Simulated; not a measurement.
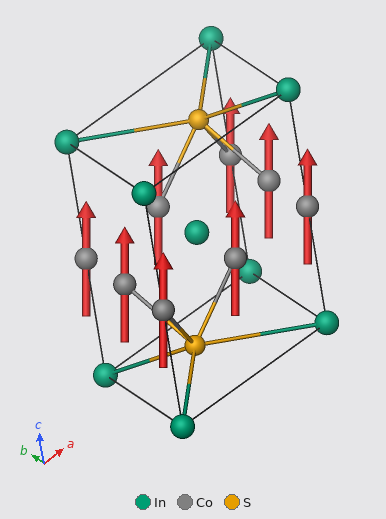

Shown here is a ball-and-stick view of the crystal, taken slightly off an axis. Atoms at the boundary of the cell (the run's own, in a reduced setting) (the box) are drawn once for each face, edge or corner they touch. Arrows are the site magnetic moments above 0.25 μB (those induced on non-metal atoms are left out); longer means larger, and red and blue are up and down (without spin-orbit coupling the axis itself is arbitrary).

This is the lowest state found for In$_{2}$Co$_{3}$S$_{2}$. Theory: DFT, PAW plane waves, r2SCAN. Numerical settings: an energy cutoff of 500 eV, k-points about 0.29 Å⁻¹ apart, Fermi-Dirac smearing of 0.018 eV, collinear spins.

Which kind of magnetic order is this?

Ferromagnetic (within this cell). Site moments: 3 Co +1.1 μB. The net spin moment of the whole cell is 2.8 μB, including what lies between the atoms and on sites without an arrow.

About the cell: it is a structure as deposited in the Crystallography Open Database, scaled to 98.7 % of the listed volume, and it is unrelaxed. It was run through an electronic-structure code as a DFT input.

Timing: the run behind this (7 atoms in its input) took 2.9 min on one thread (processor not recorded). The program was a development build.
